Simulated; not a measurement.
# Formation energy of N_O in ZnO

N on an O site (N_O) in ZnO (P6₃mc), in a supercell of 72 atoms, by PBEsol. Formation energies are given with chemical potentials of the pure elements. For O that is the O-rich limit. Other conditions shift all charge states alike, by an amount that depends on the compounds of N too. Each straight piece belongs to one charge state, whose charge is the slope; dots mark the transition levels.

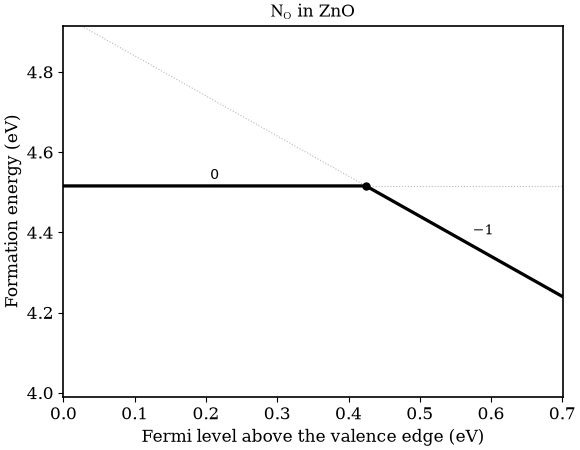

## Read from the plot

1. Which charge state is the lowest with the Fermi level 0.6 eV above the valence edge, and what does the defect cost there?
2. Where is the level ε(0/−1)?

## Answers

1. −1, at 4.34 eV.
2. 0.42 eV above the valence edge, which is 0.28 eV below the conduction edge.

Charge states from 0 to −1 were run. The corrections for finite cell size reach 0.18 eV. The gap of 0.70 eV is that of PBEsol, which is as a rule too small; with a hybrid functional levels can move by several tenths of an eV too. The chemical potential of N is that of the pure element; where a compound with the host's elements holds it more firmly, the true limit is lower, which raises all these energies alike and leaves the levels alone.

Unless a measurement is named, the values are calculated.

Wall times in the study that this comes from, which may hold more runs than are used here, on shared hosts:

| run | level | formula | atoms | charge | k-mesh | cutoff | hardware | runs | wall time |
| --- | --- | --- | --- | --- | --- | --- | --- | --- | --- |
| cell relaxation | PBEsol | ZnO | 4 | 0 | 10×10×6 | 420 eV | 1 × NVIDIA GB200 (shared by up to 2 runs) with 32 threads of Arm Neoverse V2 | 1 | 2.1 s |
| DFPT phonons | PBEsol | ZnO | 4 | 0 | 9×9×5 | 420 eV | 1 × NVIDIA GB200 (shared by up to 2 runs) with 32 threads of Arm Neoverse V2 | 1 | 12 s |
| relaxation of atoms | PBEsol | ZnO | 72 | 0 | 1×1×1 | 420 eV | 1 × NVIDIA GB200 (shared by up to 2 runs) with 32 threads of Arm Neoverse V2 | 2 | 2.2 to 2.7 s each |
| SCF | PBEsol | ZnO | 4 | 0 | 10×10×6 | 420 eV | 1 × NVIDIA GB200 (shared by up to 2 runs) with 32 threads of Arm Neoverse V2 | 1 | 1.4 s |
| SCF | PBEsol | ZnO | 72 | 0 | 1×1×1 | 420 eV | 1 × NVIDIA GB200 (shared by up to 2 runs) with 32 threads of Arm Neoverse V2 | 2 | 1.2 to 1.4 s each |
| relaxation of atoms | PBEsol | Zn36NO35 | 72 | -1 | 1×1×1 | 420 eV | 1 × NVIDIA GB200 (shared by up to 2 runs) with 32 threads of Arm Neoverse V2 | 1 | 3.9 s |
| relaxation of atoms | PBEsol, spin-polarised | Zn36NO35 | 72 | 0 | 1×1×1 | 420 eV | 1 × NVIDIA GB200 (shared by up to 2 runs) with 32 threads of Arm Neoverse V2 | 1 | 21 s |
| relaxation of atoms | PBEsol | ZnO | 4 | 0 | 3×3×2 | 420 eV | 1 × NVIDIA GB200 (shared by up to 2 runs) with 32 threads of Arm Neoverse V2 | 1 | 1.3 s |
| SCF, from a saved state | PBEsol | Zn36NO35 | 72 | -1 | 1×1×1 to 2×2×2 | 420 eV | 1 × NVIDIA GB200 (shared by up to 2 runs) with 32 threads of Arm Neoverse V2 | 3 | 1.6 to 2.2 s each |
| SCF, from a saved state | PBEsol, spin-polarised | Zn36NO35 | 72 | 0 | 1×1×1 to 2×2×2 | 420 eV | 1 × NVIDIA GB200 (shared by up to 2 runs) with 32 threads of Arm Neoverse V2 | 2 | 2.1 to 4.6 s each |
| SCF and bands | PBEsol | ZnO | 4 | 0 | 3×3×2 to 6×6×4 | 420 eV | 1 × NVIDIA GB200 (shared by up to 2 runs) with 32 threads of Arm Neoverse V2 | 3 | 1.5 to 2.1 s each |
| SCF and fields at the nuclei, from a saved state | PBEsol, spin-polarised | Zn36NO35 | 72 | 0 | 1×1×1 | 420 eV | 1 × NVIDIA GB200 (shared by up to 2 runs) with 32 threads of Arm Neoverse V2 | 1 | 4.7 s |
| place-levels (post-processing) | PBEsol | Zn36NO35 | 72 | 0 | – | – | 32 threads of Arm Neoverse V2 | 1 | 0.15 s |

Each time is that of one step. Some steps read the files of earlier runs, which need not all be listed here.
